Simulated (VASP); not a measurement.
# MnS (Rambergite): magnetic orders, part 3 of 5

Is MnS (Rambergite) a ferromagnet or an antiferromagnet at this level? The start is a cell from a database of measured crystal structures.

VASP 6.6.1, plane waves and PAW; the level of theory is named at each step.

Still holding for the runs below: The magnetic state follows from one typed start and may not be the lowest.

So far, largest spin moment in the PAW sphere (μB): step 2 (magnetic order, 4 atoms, start order ferro) 4.57; step 3 (magnetic order, 8 atoms, start order antiferro q=(0,1/2,0)) 4.48.

The database entry behind the starting cell differs from later determinations by our own check (about 0.3 % short against later determinations), so it need not match the best structure at ambient conditions.

## (4) Magnetic order, 4 atoms, start order antiferro

Level of this step: PBEsol, DFT+U (Mn d 4 eV), spin-polarised, from moments of both signs; plane waves and PAW (Mn_pv, S) (VASP).

System of this step: MnS (Rambergite). Symmetry: P6_3mc, No. 186, hexagonal system. Conventional cell: a = 3.976 Å, b = 3.976 Å, c = 6.432 Å, α = 90.00°, β = 90.00°, γ = 120.00°. Nearest to Mn lie 4 S at 2.41 to 2.48 Å. S has 4 Mn at 2.41 to 2.48 Å nearest. Farther neighbours and most contacts between anions are not listed.

The input, INCAR:

```
SYSTEM = MnS
PREC = Accurate
ENCUT = 350
EDIFF = 1E-06
NELM = 150
ISMEAR = -1
SIGMA = 0.1
LREAL = .FALSE.
ALGO = Normal
GGA = PS
NBANDS = 28
ISPIN = 2
MAGMOM = 4.5 -4.5 0 0
LDAU = .TRUE.
LDAUTYPE = 2
LDAUL = 2 -1
LDAUU = 4 0
LDAUJ = 0 0
LDAUPRINT = 1
LASPH = .TRUE.
LMAXMIX = 4
LORBIT = 11
LWAVE = .FALSE.
LCHARG = .FALSE.
KPAR = 4
AMIX = 0.2
BMIX = 1E-04
AMIX_MAG = 0.8
BMIX_MAG = 1E-04
```

The input, POSCAR:

```
MnS
1.0
    3.9760000000      0.0000000000      0.0000000000
   -1.9880000000      3.4433170054      0.0000000000
    0.0000000000      0.0000000000      6.4320000000
Mn S
2 2
Direct
    0.3333333333      0.6666666667      0.0000000000
    0.6666666667      0.3333333333      0.5000000000
    0.3333333333      0.6666666667      0.3850000000
    0.6666666667      0.3333333333      0.8850000000
```

The input, KPOINTS:

```
Automatic mesh
0
Gamma
10 10 6
0 0 0
```

The projector-augmented-wave data sets are Mn_pv and S (PBE family, release 64).

Command:

```bash
> mpirun -np 4 vasp_std
```

Log:

```text
[banner, memory and clock lines left out]
running    4 mpi-ranks, on    1 nodes
[...]
[... a notice as in an earlier step ...]

 LDA part: xc-table for (Slater+PW92), standard interpolation
 POSCAR, INCAR and KPOINTS ok, starting setup
[...]
entering main loop
       N       E                     dE             d eps       ncg     rms          rms(c)
DAV:   1     0.298479658706E+03    0.29848E+03   -0.17732E+04  7168   0.107E+03
DAV:   2    -0.487366306468E+01   -0.30335E+03   -0.29282E+03  6492   0.329E+02
DAV:   3    -0.264428994459E+02   -0.21569E+02   -0.21342E+02  7420   0.945E+01
DAV:   4    -0.269184917796E+02   -0.47559E+00   -0.47474E+00  7536   0.146E+01
[...]
DAV:  14    -0.272834284599E+02   -0.26820E-04   -0.87750E-05  6860   0.142E-01    0.289E-02
DAV:  15    -0.272834299507E+02   -0.14908E-05   -0.27995E-05  7956   0.381E-02    0.139E-02
DAV:  16    -0.272834296867E+02    0.26395E-06   -0.28352E-06  6644   0.135E-02
   1 F= -.27283430E+02 E0= -.27283427E+02  d E =-.438121E-05  mag=     0.0000
```

The job ended after 14 s (4 MPI ranks of Intel Xeon 6975P-C (Granite Rapids), shared host; peak memory 0.95 GiB; 55 s of CPU time).

From OUTCAR (step 4):

```text
  Total        1.1703811      1.1703811     -0.8667752     -0.0000000      0.0000000      0.0000000
  in kB       21.2945506     21.2945506    -15.7705799     -0.0000000      0.0000000      0.0000000
  external PRESSURE =       8.9395071 kB  Pullay stress =       0.0000000 kB

 POSITION                                       TOTAL-FORCE (eV/Angst)
 -----------------------------------------------------------------------------------
     -0.00000      2.29554      0.00000         0.000000      0.000000      0.340059
      1.98800      1.14777      3.21600        -0.000000      0.000000      0.340059
     -0.00000      2.29554      2.47632        -0.000000      0.000000     -0.340059
      1.98800      1.14777      5.69232         0.000000     -0.000000     -0.340059
 -----------------------------------------------------------------------------------
    total drift:                               -0.000002     -0.000004     -0.000510

  FREE ENERGIE OF THE ION-ELECTRON SYSTEM (eV)
  ---------------------------------------------------
  free  energy   TOTEN  =       -27.2834296867 eV

  energy  without entropy=      -27.2834253055  energy(sigma->0) =      -27.28342750

 magnetization (x)
# of ion       s       p       d       tot
------------------------------------------
    1        0.038   0.050   4.423   4.511
    2       -0.038  -0.050  -4.423  -4.511
    3       -0.001  -0.003   0.000  -0.005
    4        0.001   0.003   0.000   0.005
--------------------------------------------------
tot          0.000   0.000   0.000   0.000

[... 2 parts as in an earlier step ...]

[... 1 further part left out ...]
[key lines of the parts left out:]
E-fermi :   4.6693
```

Spin moment in the PAW sphere by atom:

| atom | spin moment in the PAW sphere (μB) |
| --- | --- |
| Mn1 | 4.51 |
| Mn2 | -4.51 |
| S3 | -0.01 |
| S4 | 0.01 |

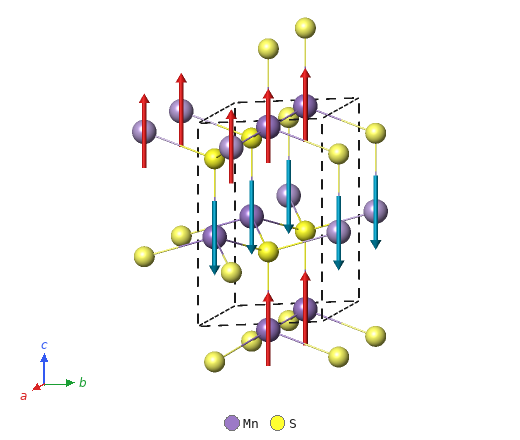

Spin moment in the PAW sphere as arrows, the longest 4.51 μB. Up and down stand for the sign. Arrows give size and sign along the axis of quantisation, drawn up and down the page. The two directions have two colours. 2×1×1 cells are drawn. Some periodic images of atoms are drawn too.

The largest moment at the end is 4.51 μB, and the moments of the cell sum to 0.00 μB.

## (5) Magnetic order, 8 atoms, start order antiferro q=(0,1/2,1/2)

System of this step: MnS (Rambergite). It takes space group P6_3mc (No. 186, hexagonal). Conventional cell: a = 3.976 Å, b = 3.976 Å, c = 6.432 Å, α = 90.00°, β = 90.00°, γ = 120.00°. Mn has 4 S at 2.41 to 2.48 Å nearest. S has 4 Mn at 2.41 to 2.48 Å nearest. Farther neighbours and most contacts between anions are not listed.

INCAR, as its differences from that of step 4:

```diff
@@ -10,5 +10,5 @@
 GGA = PS
-NBANDS = 28
+NBANDS = 52
 ISPIN = 2
-MAGMOM = 4.5 -4.5 0 0
+MAGMOM = 4.5 -4.5 4.5 -4.5 0 0 0 0
 LDAU = .TRUE.
```

The input, POSCAR:

```
MnS
1.0
    3.9760000000      0.0000000000      0.0000000000
   -3.9760000000      6.8866340108      0.0000000000
   -1.9880000000      3.4433170054      6.4320000000
Mn S
4 4
Direct
    0.3333333333      0.3333333334      0.0000000000
    0.3333333333      0.8333333333      0.0000000000
    0.6666666667      0.9166666666      0.5000000000
    0.6666666667      0.4166666666      0.5000000000
    0.3333333333      0.1408333333      0.3850000000
    0.3333333333      0.6408333333      0.3850000000
    0.6666666667      0.7241666666      0.8850000000
    0.6666666667      0.2241666666      0.8850000000
```

The input, KPOINTS:

```
Automatic mesh
0
Gamma
10 5 10
0 0 0
```

Command:

```bash
> mpirun -np 4 vasp_std
```

Log:

```text
[... set-up lines as in an earlier step ...]
 entering main loop
       N       E                     dE             d eps       ncg     rms          rms(c)
DAV:   1     0.693970446969E+03    0.69397E+03   -0.34230E+04 34112   0.116E+03
DAV:   2     0.145931630215E+02   -0.67938E+03   -0.64571E+03 30576   0.367E+02
DAV:   3    -0.515959378782E+02   -0.66189E+02   -0.64925E+02 36080   0.118E+02
DAV:   4    -0.540254731784E+02   -0.24295E+01   -0.24203E+01 35540   0.218E+01
[...]
DAV:  15    -0.546762799335E+02   -0.19783E-04   -0.25414E-04 35836   0.879E-02    0.382E-02
DAV:  16    -0.546762728783E+02    0.70552E-05   -0.27421E-05 33464   0.273E-02    0.108E-02
DAV:  17    -0.546762730837E+02   -0.20541E-06   -0.25044E-06 29936   0.751E-03
   1 F= -.54676273E+02 E0= -.54676272E+02  d E =-.137814E-05  mag=     0.0000
```

The job ended after 3.1 min (4 MPI ranks; peak memory 3.7 GiB).

OUTCAR, selected parts (step 5):

```text
  Total        1.6059156      0.5289980     -0.9934039      0.0000000     -0.3697046      0.0000000
  in kB       14.6094511      4.8124386     -9.0372652      0.0000000     -3.3633030      0.0000000
  external PRESSURE =       3.4615415 kB  Pullay stress =       0.0000000 kB

 POSITION                                       TOTAL-FORCE (eV/Angst)
 -----------------------------------------------------------------------------------
     -0.00000      2.29554      0.00000        -0.000000      0.008341      0.174746
     -1.98800      5.73886      0.00000        -0.000000      0.008341      0.174746
     -1.98800      8.03441      3.21600         0.000000     -0.105253      0.236819
      0.00000      4.59109      3.21600         0.000000     -0.105253      0.236819
     -0.00000      2.29554      2.47632        -0.000000      0.107614     -0.196808
     -1.98800      5.73886      2.47632        -0.000000      0.107614     -0.196808
     -1.98800      8.03441      5.69232        -0.000000     -0.010702     -0.214757
      0.00000      4.59109      5.69232        -0.000000     -0.010702     -0.214757
 -----------------------------------------------------------------------------------
    total drift:                                0.000001     -0.000352      0.000329

  FREE ENERGIE OF THE ION-ELECTRON SYSTEM (eV)
  ---------------------------------------------------
  free  energy   TOTEN  =       -54.6762730837 eV

  energy  without entropy=      -54.6762717056  energy(sigma->0) =      -54.67627239

 magnetization (x)
# of ion       s       p       d       tot
------------------------------------------
    1        0.034   0.047   4.408   4.489
    2       -0.034  -0.047  -4.408  -4.489
    3        0.034   0.047   4.408   4.488
    4       -0.034  -0.047  -4.408  -4.488
    5        0.002   0.005   0.000   0.008
    6       -0.002  -0.005   0.000  -0.008
    7        0.000   0.000   0.000   0.001
    8       -0.000  -0.000   0.000  -0.001
--------------------------------------------------
tot          0.000   0.000   0.000   0.000

[... 3 further parts left out ...]
[key lines of the parts left out:]
E-fermi :   4.5997
```

Spin moment in the PAW sphere by atom:

| atom | spin moment in the PAW sphere (μB) |
| --- | --- |
| Mn1 | 4.49 |
| Mn2 | -4.49 |
| Mn3 | 4.49 |
| Mn4 | -4.49 |
| S5 | 0.01 |
| S6 | -0.01 |
| S7 | 0.00 |
| S8 | 0.00 |

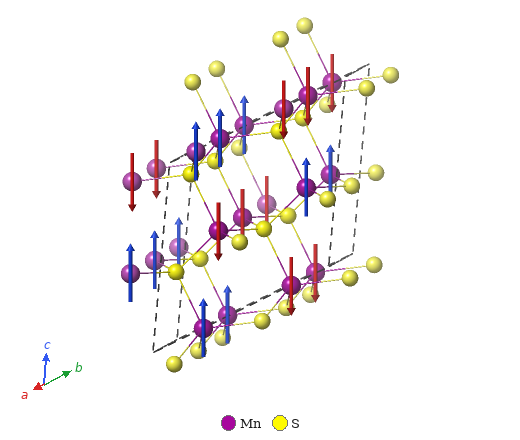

Spin moment in the PAW sphere as arrows, the longest 4.49 μB. Up and down stand for the sign. Arrows give size and sign along the axis of quantisation, drawn up and down the page. The two directions have two colours. 2×1×1 cells are drawn. Some periodic images of atoms are drawn too.

The largest moment at the end is 4.49 μB, and the moments of the cell sum to 0.00 μB.

## (6) Magnetic order, 8 atoms, start order antiferro q=(0,0,1/2)

INCAR is that of step 5.

The input, POSCAR:

```
MnS
1.0
    3.9760000000      0.0000000000      0.0000000000
   -1.9880000000      3.4433170054      0.0000000000
    0.0000000000      0.0000000000     12.8640000000
Mn S
4 4
Direct
    0.3333333333      0.6666666667      0.0000000000
    0.3333333333      0.6666666667      0.5000000000
    0.6666666667      0.3333333333      0.2500000000
    0.6666666667      0.3333333333      0.7500000000
    0.3333333333      0.6666666667      0.1925000000
    0.3333333333      0.6666666667      0.6925000000
    0.6666666667      0.3333333333      0.4425000000
    0.6666666667      0.3333333333      0.9425000000
```

The input, KPOINTS:

```
Automatic mesh
0
Gamma
10 10 3
0 0 0
```

Command:

```bash
> mpirun -np 4 vasp_std
```

Log:

```text
[... set-up lines as in an earlier step ...]
 entering main loop
       N       E                     dE             d eps       ncg     rms          rms(c)
DAV:   1     0.695036630016E+03    0.69504E+03   -0.34163E+04  8696   0.116E+03
DAV:   2     0.149713656413E+02   -0.68007E+03   -0.64643E+03  7788   0.368E+02
DAV:   3    -0.511836037988E+02   -0.66155E+02   -0.64688E+02  9368   0.118E+02
DAV:   4    -0.535912539093E+02   -0.24077E+01   -0.23974E+01  8888   0.218E+01
[...]
DAV:  15    -0.544687976933E+02    0.55043E-04   -0.19659E-04  9288   0.131E-01    0.478E-02
DAV:  16    -0.544688005721E+02   -0.28788E-05   -0.81161E-05  9984   0.571E-02    0.141E-02
DAV:  17    -0.544688001117E+02    0.46046E-06   -0.60769E-06  8052   0.164E-02
   1 F= -.54468800E+02 E0= -.54468783E+02  d E =-.343145E-04  mag=     0.0000
```

Run time: 47 s. Hardware: 4 MPI ranks; peak memory 1.6 GiB; 3.1 min of CPU time.

Parts of OUTCAR (step 6):

```text
  Total        2.6844142      2.6844142     -0.8810749      0.0000000      0.0000000      0.0000000
  in kB       24.4208453     24.4208453     -8.0153775      0.0000000      0.0000000      0.0000000
  external PRESSURE =      13.6087711 kB  Pullay stress =       0.0000000 kB

 POSITION                                       TOTAL-FORCE (eV/Angst)
 -----------------------------------------------------------------------------------
     -0.00000      2.29554      0.00000         0.000000     -0.000000      0.191883
     -0.00000      2.29554      6.43200         0.000000     -0.000000      0.191883
      1.98800      1.14777      3.21600         0.000000      0.000000      0.366856
      1.98800      1.14777      9.64800         0.000000     -0.000000      0.366856
     -0.00000      2.29554      2.47632        -0.000000      0.000000     -0.256415
     -0.00000      2.29554      8.90832        -0.000000      0.000000     -0.256415
      1.98800      1.14777      5.69232         0.000000     -0.000000     -0.302324
      1.98800      1.14777     12.12432        -0.000000     -0.000000     -0.302324
 -----------------------------------------------------------------------------------
    total drift:                               -0.000004     -0.000007     -0.000961

  FREE ENERGIE OF THE ION-ELECTRON SYSTEM (eV)
  ---------------------------------------------------
  free  energy   TOTEN  =       -54.4688001117 eV

  energy  without entropy=      -54.4687657972  energy(sigma->0) =      -54.46878295

 magnetization (x)
# of ion       s       p       d       tot
------------------------------------------
    1        0.042   0.055   4.438   4.535
    2       -0.042  -0.055  -4.438  -4.535
    3        0.042   0.055   4.437   4.534
    4       -0.042  -0.055  -4.437  -4.534
    5        0.004   0.009   0.000   0.012
    6       -0.004  -0.009   0.000  -0.012
    7       -0.002  -0.008   0.000  -0.010
    8        0.002   0.008   0.000   0.010
--------------------------------------------------
tot          0.000   0.000   0.000   0.000

[... 3 further parts left out ...]
[key lines of the parts left out:]
E-fermi :   4.7164
```

Spin moment in the PAW sphere by atom:

| atom | spin moment in the PAW sphere (μB) |
| --- | --- |
| Mn1 | 4.54 |
| Mn2 | -4.54 |
| Mn3 | 4.53 |
| Mn4 | -4.53 |
| S5 | 0.01 |
| S6 | -0.01 |
| S7 | -0.01 |
| S8 | 0.01 |

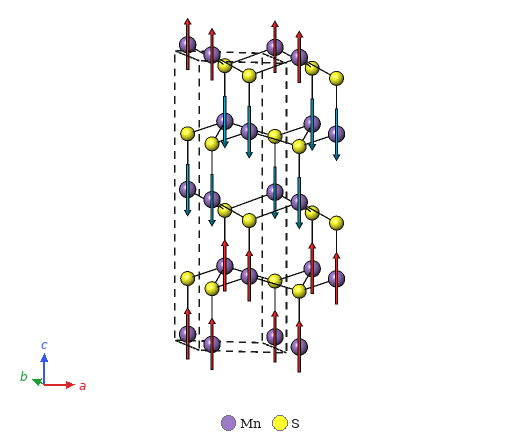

Spin moment in the PAW sphere as arrows, the longest 4.54 μB. Up and down stand for the sign. Arrows give size and sign along the axis of quantisation, drawn up and down the page. The two directions have two colours. 2×2×1 cells are drawn. Some periodic images of atoms are drawn too.

The largest moment at the end is 4.54 μB, and the moments of the cell sum to 0.00 μB.

## (7) Magnetic order, 8 atoms, start order antiferro q=(0,1/2,0) (run 2)

INCAR is that of step 6.

The input, POSCAR:

```
MnS
1.0
    3.9760000000      0.0000000000      0.0000000000
   -3.9760000000      6.8866340108      0.0000000000
    0.0000000000      0.0000000000      6.4320000000
Mn S
4 4
Direct
    0.3333333333      0.3333333334      0.0000000000
    0.3333333333      0.8333333333      0.0000000000
    0.6666666667      0.1666666666      0.5000000000
    0.6666666667      0.6666666666      0.5000000000
    0.3333333333      0.3333333334      0.3850000000
    0.3333333333      0.8333333333      0.3850000000
    0.6666666667      0.1666666666      0.8850000000
    0.6666666667      0.6666666666      0.8850000000
```

The input, KPOINTS:

```
Automatic mesh
0
Gamma
10 5 6
0 0 0
```

Command:

```bash
> mpirun -np 4 vasp_std
```

Log:

```text
[... set-up lines as in an earlier step ...]
 entering main loop
       N       E                     dE             d eps       ncg     rms          rms(c)
DAV:   1     0.693889099328E+03    0.69389E+03   -0.34243E+04 17400   0.116E+03
DAV:   2     0.146782286530E+02   -0.67921E+03   -0.64556E+03 15540   0.367E+02
DAV:   3    -0.515105582835E+02   -0.66189E+02   -0.64950E+02 18428   0.118E+02
DAV:   4    -0.539395969616E+02   -0.24290E+01   -0.24192E+01 18008   0.217E+01
[...]
DAV:  15    -0.546350157369E+02   -0.15586E-04   -0.18516E-04 18316   0.744E-02    0.326E-02
DAV:  16    -0.546350110296E+02    0.47073E-05   -0.21492E-05 16596   0.231E-02    0.972E-03
DAV:  17    -0.546350113048E+02   -0.27521E-06   -0.15756E-06 11568   0.640E-03
   1 F= -.54635011E+02 E0= -.54635010E+02  d E =-.277814E-05  mag=     0.0000
```

Elapsed: 91 s, on 4 MPI ranks; peak memory 2.3 GiB.

From OUTCAR (step 7):

```text
  Total        1.9364253      0.4397163     -0.5920487      0.0000000      0.0000000      0.0000000
  in kB       17.6161869      4.0002184     -5.3860279      0.0000000      0.0000000      0.0000000
  external PRESSURE =       5.4101258 kB  Pullay stress =       0.0000000 kB

 POSITION                                       TOTAL-FORCE (eV/Angst)
 -----------------------------------------------------------------------------------
     -0.00000      2.29554      0.00000        -0.000000      0.107348      0.190167
     -1.98800      5.73886      0.00000        -0.000000      0.107348      0.190167
      1.98800      1.14777      3.21600         0.000000     -0.107348      0.190167
      0.00000      4.59109      3.21600         0.000000     -0.107348      0.190167
     -0.00000      2.29554      2.47632         0.000000      0.088687     -0.190167
     -1.98800      5.73886      2.47632         0.000000      0.088687     -0.190167
      1.98800      1.14777      5.69232         0.000000     -0.088687     -0.190167
      0.00000      4.59109      5.69232         0.000000     -0.088687     -0.190167
 -----------------------------------------------------------------------------------
    total drift:                               -0.000000     -0.000003     -0.000414

  FREE ENERGIE OF THE ION-ELECTRON SYSTEM (eV)
  ---------------------------------------------------
  free  energy   TOTEN  =       -54.6350113048 eV

  energy  without entropy=      -54.6350085267  energy(sigma->0) =      -54.63500992

 magnetization (x)
# of ion       s       p       d       tot
------------------------------------------
    1        0.035   0.049   4.414   4.498
    2       -0.035  -0.049  -4.414  -4.498
    3        0.035   0.049   4.414   4.498
    4       -0.035  -0.049  -4.414  -4.498
    5        0.002   0.008   0.000   0.010
    6       -0.002  -0.008   0.000  -0.010
    7        0.002   0.008   0.000   0.010
    8       -0.002  -0.008   0.000  -0.010
--------------------------------------------------
tot          0.000   0.000  -0.000  -0.000

[... 2 parts as in an earlier step ...]

[... 1 further part left out ...]
[key lines of the parts left out:]
E-fermi :   4.6362
```

Spin moment in the PAW sphere by atom:

| atom | spin moment in the PAW sphere (μB) |
| --- | --- |
| Mn1 | 4.50 |
| Mn2 | -4.50 |
| Mn3 | 4.50 |
| Mn4 | -4.50 |
| S5 | 0.01 |
| S6 | -0.01 |
| S7 | 0.01 |
| S8 | -0.01 |

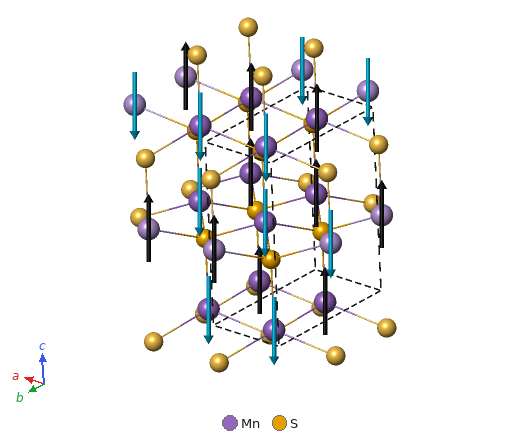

Spin moment in the PAW sphere as arrows, the longest 4.50 μB. Up and down stand for the sign. Arrows give size and sign along the axis of quantisation, drawn up and down the page. The two directions have two colours. 2×1×1 cells are drawn. Some periodic images of atoms are drawn too.

The largest moment at the end is 4.50 μB, and the moments of the cell sum to 0.00 μB.

(Part 3 of 5 ends here.)

[Lines on the potential files, build, host, timing and source positions are cut from VASP's logs without a mark.]

[Logs are printed without paths, hosts, clocks, repeated set-up lines and the standing remarks that a program may print on its own settings, such as how far it seeks lower states.]

[Hosts, paths, dates, database ids (printed as entryN), source tags and the programs' standing remarks are cut or masked in the printed files.]

[Runs that stopped without an error message from VASP are left out.]

[In band tables of VASP the shares of atoms and orbitals are scaled to a sum of 1 inside the atoms' spheres.]
